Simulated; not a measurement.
# Single-point calculation, with input and output: C$_{2}$H$_{2}$ClFO

- system: C$_{2}$H$_{2}$ClFO, SMILES FC1OC1Cl
- method: RKS r2SCAN0-D4/def2-TZVPP

The geometry comes from this level: PBE0-D4/def2-TZVP.

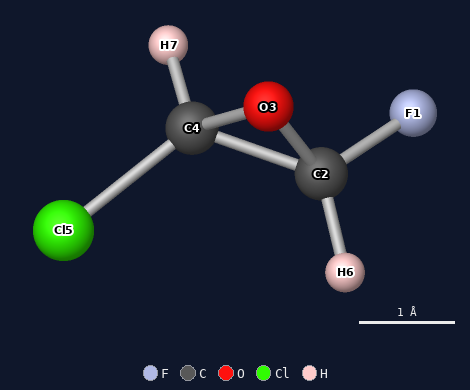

The structure as given in the input (ball-and-stick view, seen at a tilt; atoms are numbered from 1 in the order of the input). Bond lengths as drawn: C–C 1.45 Å, C–Cl 1.74 Å, C–F 1.34 Å, C–H 1.08 to 1.09 Å and C–O 1.39 to 1.41 Å.

### The input
```yaml
crystal:
  periodic: [false, false, false]
  atoms:
    - {symbol: F, position_ang: [-1.475660, -0.214173, 1.100206]}
    - {symbol: C, position_ang: [-0.374335, 0.322780, 0.549621]}
    - {symbol: O, position_ang: [0.805373, -0.367902, 0.789753]}
    - {symbol: C, position_ang: [0.301716, -0.373911, -0.525423]}
    - {symbol: Cl, position_ang: [1.217024, 0.490419, -1.732887]}
    - {symbol: H, position_ang: [-0.349905, 1.402737, 0.662194]}
    - {symbol: H, position_ang: [-0.063014, -1.328050, -0.889063]}
basis:
  gaussian: {orbitals: def2-TZVPP}
hamiltonian: {xc: {name: r2SCAN0}, dispersion: d4}
output: {orbitals: {seedname: orbitals}}
```

Command:
```bash
dft run in.yaml --threads 2 --pin off --events-out ev --progress --plain --max-ram 4352MiB
```

### Output
```
Functional definition: r2SCAN0
  name "r2SCAN0"
  cite "Bursch, Neugebauer, Ehlert & Grimme, J. Chem. Phys. 156, 134105 (2022) doi:10.1063/5.0086040"
  cite "Furness, Kaplan, Ning, Perdew & Sun, J. Phys. Chem. Lett. 11, 8208 (2020) doi:10.1021/acs.jpclett.0c02405"
  cite "Furness, Kaplan, Ning, Perdew & Sun, J. Phys. Chem. Lett. 11, 9248 (2020) doi:10.1021/acs.jpclett.0c03077"
  parent r2scan
  parameter a = 0.25
  parameter k0 = 0.174
  parameter k1 = 0.065
  parameter a1 = 4.9479
  exchange = (1 - a)*r2scan_x(k0 = k0, k1 = k1, a1 = a1) + a*exact_x
  correlation = r2scan_c
1110 factors; their error is unknown
mean field evaluation 1: about -19387.3698 eV, gradient 3.8e1 eV
mean field evaluation 2: about -19385.5608 eV, gradient 4.9e1 eV
mean field evaluation 4: about -19389.8601 eV, gradient 2.7e0 eV
mean field evaluation 8: about -19389.8759 eV, gradient 4.0e-2 eV
mean field evaluation 16: about -19389.9158 eV, gradient 1.5e-4 eV
mean field -19389.91577997 eV, -712.5662619570 hartree, gradient 3.8e-5 eV, S^2 0.000000; 0 other end points of the search recorded, 0 dependent functions left out
reference -19389.91578636 eV, -712.5662621919 hartree; 24, 24 occupied and 170, 170 virtual orbitals, 1110 factors
Total energy: -19389.95112883 eV, -712.5675610034 hartree
```

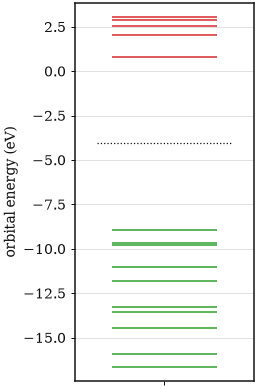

Orbital energies near the frontier; the dotted line parts filled from empty levels, and levels within 0.02 eV of each other stand side by side. Highest filled −8.91 eV, lowest empty 0.82 eV, 9.73 eV apart.

### Results in brief

| quantity | value |
| --- | --- |
| outcome | converged |
| total energy | −19389.9511 eV |
| mean-field energy | −19389.9158 eV |
| dispersion energy | −0.0353 eV |
| SCF solution under orbital rotations | stable |
| HOMO | −8.91 eV |
| LUMO | 0.82 eV |
| hardware | 2 threads of Intel Xeon @ 2.90GHz, 15 GiB of memory available, shared host |
| wall time | 3.5 s (CPU time 6.7 s) |
| peak memory | 0.42 GiB |
